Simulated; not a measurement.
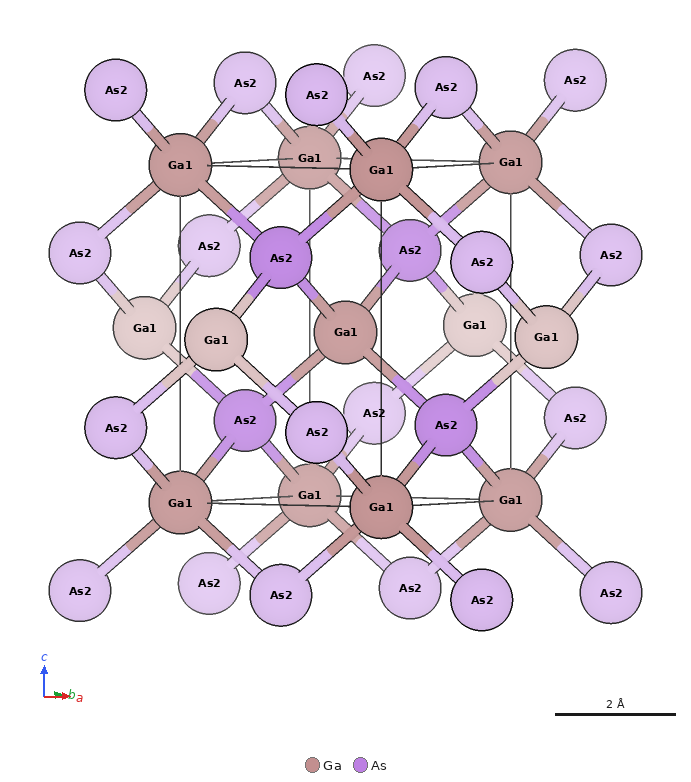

The input geometry (ball-and-stick view of the cell 2 times as large as that of the calculation, set on its symmetry axes, seen at an oblique angle; neighbours outside the cell are drawn fainter; atoms are numbered from 1 in the order of the input). An atom can appear more than once, as a periodic image.

**Single-point calculation, with input and output: GaAs**

- system: GaAs (Imm2, 2 atoms in the cell)
- method: DFT r2SCAN, scalar-relativistic, plane waves, PAW, no spin polarisation

The structure derives from an entry of the Crystallography Open Database. It belongs to a series of runs on one base structure; here: atom 2 (As) moved by (-0.100, +0.000) A along x and y. Figures and captions count atoms from 1; the log counts them from 0 in places.

Input:
```yaml
crystal:
  lattice:
    - [0.0, 2.8332036537, 2.8332036537]
    - [2.8332036537, 0.0, 2.8332036537]
    - [2.8332036537, 2.8332036537, 0.0]
  atoms:
    - { symbol: Ga, position: [0.0, 0.0, 0.0] }
    - { symbol: As, position: [0.7676478666, 0.7323521334, 0.7323521334] }
basis:
  ecutwfc: 500
kpoints:
  mp_grid: { grid: [8, 8, 8] }
hamiltonian:
  xc: r2scan
scf:
  occupations: { method: gaussian, width: 0.05 }
output:
  forces: true
  stress: true
  eigenvalues: true
  write_density: true
  write_potential: true
  elf: true
  volumetric_format: npy
```

Hardware: 2 threads of Arm Neoverse V1, 24 GiB of memory available, shared host.

Launch command:
```bash
dft run input.yaml --threads 2 --pin off --max-ram 5120MiB --backend cpu --events-out ev --progress --plain --runs-dir out
```

What the program printed:
```
Engine: dft, aarch64-unknown-linux-gnu
Pseudopotentials: kind: paw
Pseudopotential: Ga, paw, valence charge 13, recommended cutoff 500 eV (meta_gga), Ga.paw
Pseudopotential: As, paw, valence charge 15, recommended cutoff 500 eV (meta_gga), As.paw
Functional definition: r2SCAN
  parameter k0 = 0.174
  parameter k1 = 0.065
  parameter a1 = 4.9479
  exchange = r2scan_x(k0 = k0, k1 = k1, a1 = a1)
  correlation = r2scan_c
Crystal: 2 atoms, lattice volume = 45.484 Å³
Basis set: ecut = 500 eV, 1139 PW (Γ), exchange–correlation on 120×120×120 points (64 copies of the dense FFT grid, shifted against one another)
Bands: 18, of which v1, the nominal top of the filled ones, is band 14 counted from 1 (13 counted from 0)
Symmetry: 4 space group operations
Space group: Imm2 (ITA 44), of the structure as read, at distance tolerance 3.6e-5 Å
k-points: 95 of 512 (time reversal used)
Non-local potential: Ga, projectors of the file, l = 0: 2, l = 1: 2, l = 2: 3, l = 3: 1
Non-local potential: As, projectors of the file, l = 0: 2, l = 1: 2, l = 2: 3, l = 3: 1
PAW form: soft (Blöchl's): semilocal exchange-correlation on the pseudo side does not see the compensation charge
PAW frozen core: Ga, regenerated for the run's functional (the file was generated under x = pbe(κ = 0.804, μ = 0.2195149727645171), c = pbe(β = 0.06672455060314922))
PAW frozen core: As, regenerated for the run's functional (the file was generated under x = pbe(κ = 0.804, μ = 0.2195149727645171), c = pbe(β = 0.06672455060314922))
PAW one-centre angular grid: Ga, 590 points (default); XC on 160 Gauss nodes
PAW one-centre angular grid: As, 590 points (default); XC on 160 Gauss nodes
Initial density: superposition of atomic densities (neutral atoms: chi_scale 0, normalization atom), corrected by the library's trained network
Initial wavefunctions: pseudopotential atomic-orbital guess
Functional: x = r2scan, c = r2scan; τ floored in thin density (d = 2e-4 eV/Å³)
SCF iter   1: F=—  HF=-8655.698807 eV  |F-HF|=—  |Δ(HF+E_count)|=         —  Δρ=7.98e-3  dr2=1.08e-2  dr2_τ=4.37e-3  ethr=1.77e-3  ⟨swp⟩=5.6  Hψ=8362  notcnv=0
preconditioner: auto → none  [insulator: Δε(μ)=0.609 eV  Ē_g=16.316 eV  σ=0.050 eV  W_gap=1.00  n_scr=14 (ndim 8)  ℏωp=23.4 eV  f_vac=0.091  D(μ)=0.00/eV (n_scr^D=0)  ε∞_Penn≈3.0]
SCF iter   2: F=—  HF=-8655.708105 eV  |F-HF|=—  |Δ(HF+E_count)|=   9.30e-3  Δρ=1.66e-3  dr2=1.44e-3  dr2_τ=3.63e-5  ethr=3.85e-5  ⟨swp⟩=2.0  Hψ=4180  notcnv=0
SCF iter   3: F=—  HF=-8655.707705 eV  |F-HF|=—  |Δ(HF+E_count)|=   4.00e-4  Δρ=1.53e-3  dr2=3.92e-4  dr2_τ=3.48e-6  ethr=5.13e-6  ⟨swp⟩=2.0  Hψ=2569  notcnv=0
SCF iter   4: F=—  HF=-8655.707895 eV  |F-HF|=—  |Δ(HF+E_count)|=   1.90e-4  Δρ=2.99e-4  dr2=2.58e-5  dr2_τ=4.96e-7  ethr=1.40e-6  ⟨swp⟩=3.0  Hψ=3158  notcnv=0
SCF iter   5: F=—  HF=-8655.707881 eV  |F-HF|=—  |Δ(HF+E_count)|=   1.34e-5  Δρ=4.96e-5  dr2=1.33e-6  dr2_τ=1.16e-8  ethr=9.21e-8  ⟨swp⟩=2.0  Hψ=3040  notcnv=0
SCF iter   6: F=—  HF=-8655.707881 eV  |F-HF|=—  |Δ(HF+E_count)|=   4.26e-7  Δρ=1.46e-5  dr2=1.25e-7  dr2_τ=2.54e-9  ethr=4.74e-9  ⟨swp⟩=2.0  Hψ=3040  notcnv=0
SCF iter   7: F=-8655.707881 eV  HF=-8655.707881 eV  |F-HF|=3.58e-9  |Δ(HF+E_count)|=   1.24e-8  Δρ=3.55e-6  dr2=7.78e-9  dr2_τ=5.01e-11  ethr=3.57e-10  ⟨swp⟩=7.9  Hψ=10071  notcnv=0
SCF 1 converged in 7 iterations: F = -8655.707881 eV  dr2 = 7.78e-9
  greatest PAW one-centre occupation: 0.999 electrons in one spin orbital (limit 2), on the As atom at site 1 (counted from 0), in its partial waves of l = 2
SCF converged after 7 iterations
Free energy (F): -8655.707881 eV
Harris-Foulkes:  -8655.707881 eV  (|F-HF|=3.58e-9)
Internal energy: -8655.707881 eV  (E = F + TS)
E sigma→0 (E₀):  -8655.707881 eV
Fermi energy:    8.470081 eV
--- Per-component energies (eV) ---
  E_band       = -333.529168
  E_kinetic    = 218.482023
  E_local      = -3931.286517  (includes V_loc(G=0)·N_el)
  E_nonlocal   = -242.915858
  E_hartree    = 1982.056399
  E_xc         = -136.569568
  E_vxc        = -143.860071  (∫ρ·V_xc dr)
  E_paw        = -3851.976308  (= ΣΔE_a)
  E_vpaw       = -205.575580  (= ΣTr[D̂ρ^β])
  E_aug_tail   = -0.000045  (compensation charges beyond the density's cutoff)
  E_vtau       = 7.514437  (kinetic-family band-sum trace: ∫τ·v_τ [+ j·A + Jᵃ·Aᵃ] dr)
  E_ewald      = -2691.387529
  E_core_change = -2.110478  (= ΣΔE_core)
  E_smearing   = -0.000000  (= −TS)
  E_closure    = -0.000000  (closes the sum)
  Σ components = -8655.707881   (vs F -8655.707881, Δ=0.00e0)
--- Forces (eV/Å), atoms counted from 1 ---
  atom   1  Ga    -0.92713738     0.00000000     0.00000000
  atom   2  As     0.92713708    -0.00000000    -0.00000000
  max |Σ_I F_I| component: 2.98e-7 eV/Å
--- Stress (GPa, compression-positive) ---
        0.057766       0.000000      -0.000000
        0.000000       0.406839      -2.434316
       -0.000000      -2.434316       0.406839
  P = ⅓ Tr σ = 0.2905 GPa (2.905 kbar)
--- Band table (eV; the first three rows and the last of 95) ---
  k-point 0: bands = ["-27.9437", "-27.9402", "-27.9257", "-27.9224", "-27.9176", "-7.4044", "-7.4032", "-7.3832", "-7.3068", "-7.3058", "-5.3118", "7.5120", "7.8672", "8.1325", "8.8077", "11.7152", "11.8740", "12.1315"]
  k-point 1: bands = ["-27.9437", "-27.9400", "-27.9256", "-27.9224", "-27.9176", "-7.4214", "-7.3948", "-7.3796", "-7.3071", "-7.3061", "-5.1198", "5.7596", "7.5036", "7.8725", "9.8558", "12.0768", "12.2624", "12.5641"]
  k-point 2: bands = ["-27.9436", "-27.9395", "-27.9252", "-27.9223", "-27.9177", "-7.4507", "-7.3836", "-7.3718", "-7.3069", "-7.3058", "-4.5811", "3.4966", "7.0113", "7.3967", "9.7821", "12.5883", "13.0746", "14.2555"]
  k-point 94: bands = ["-27.9433", "-27.9384", "-27.9251", "-27.9226", "-27.9166", "-7.5027", "-7.3577", "-7.3481", "-7.3179", "-7.3025", "-2.6690", "1.0597", "4.2576", "4.4568", "12.7873", "12.7895", "13.8665", "14.4016"]
```

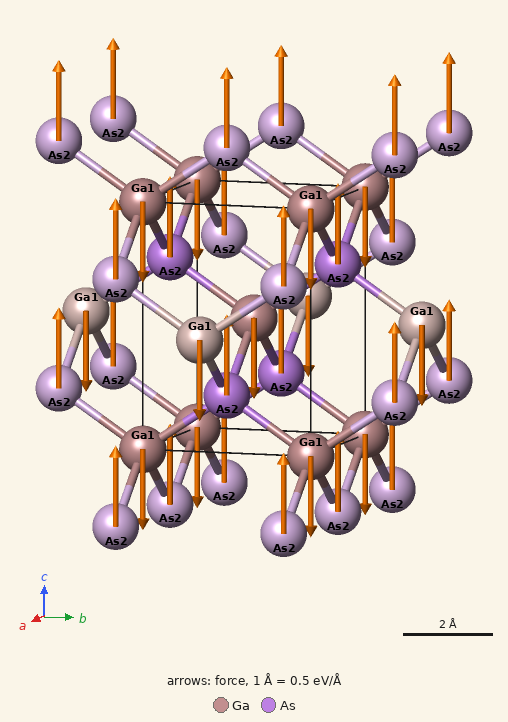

Forces on the atoms as orange arrows (ball-and-stick view of the cell 2 times as large as that of the calculation, set on its symmetry axes, seen slightly off an axis; neighbours outside the cell are drawn fainter; atoms are numbered from 1 in the order of the input). The largest act on Ga1 (0.93 eV/Å); As2 (0.93 eV/Å). The geometry is not a stationary point of this energy.

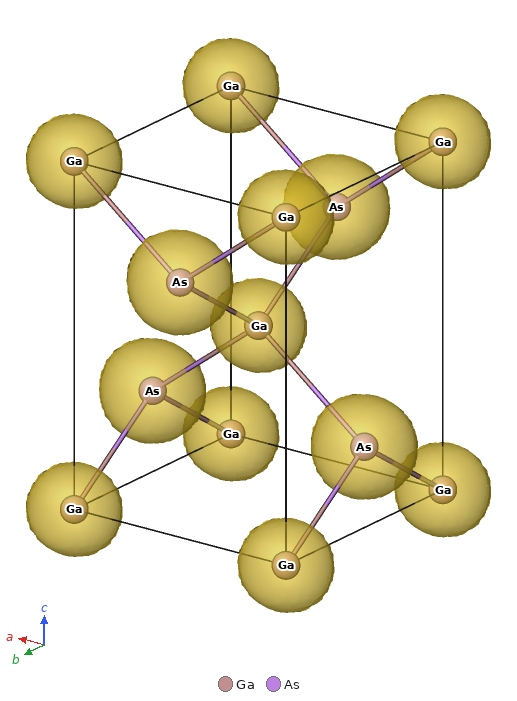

Isosurface of the valence pseudo-density at 1 e/Å³ (yellow), seen at an oblique angle. Sticks mark near contacts. The outline is the cell set on symmetry axes. At this value the density breaks into separate islands; it holds about 70 % of the electrons treated as valence (semicore included). It is pinched off along the Ga–As (2.40 Å) and Ga–As (2.51 Å) contacts. On the grid the lowest density along these lines, outside the cores, is 0.52 e/Å³ (Ga–As, 2.40 Å) and 0.44 e/Å³ (Ga–As, 2.51 Å). In a PAW calculation such maps are meaningful between the atoms, not at the nuclei.

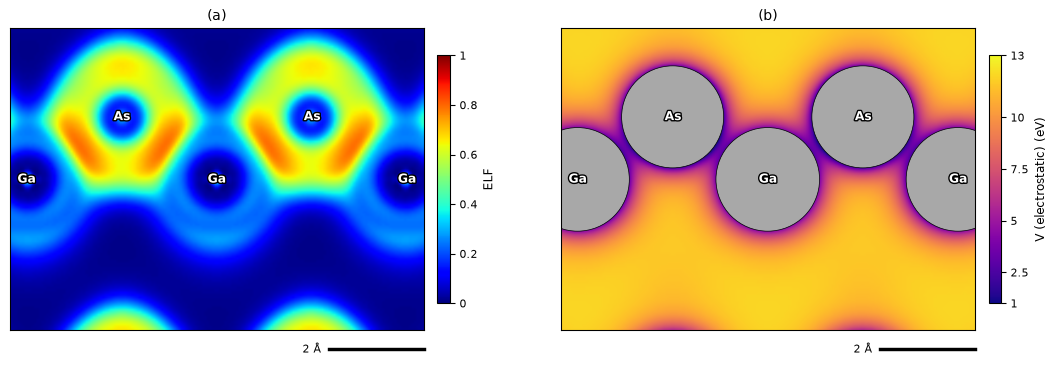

(a) ELF; (b) electrostatic potential (local pseudopotential plus Hartree) felt by an electron on the (100) plane of the conventional cell. Grey discs, where drawn, cover atomic cores. The strong features right at Ga lie inside the PAW spheres (semicore, d or f shells) and say nothing about bonding. Outside the cores the potential energy rises away from the atoms and is highest about 2.4 Å from the nearest atoms; outside the discs it spans about 11 eV, and its zero is arbitrary.

Summary:

```tsv
quantity	value
outcome	converged
space group (tolerance 0.01 Å)	Imm2 (44)
electrons treated	28
free energy	−8655.7079 eV
Fermi energy	8.470 eV
gap on the k-point mesh	0.68 eV
pressure	0.29 GPa
largest force (length of the vector)	0.927 eV/Å
wall time	11 s (CPU time 22 s)
peak memory	0.53 GiB
```
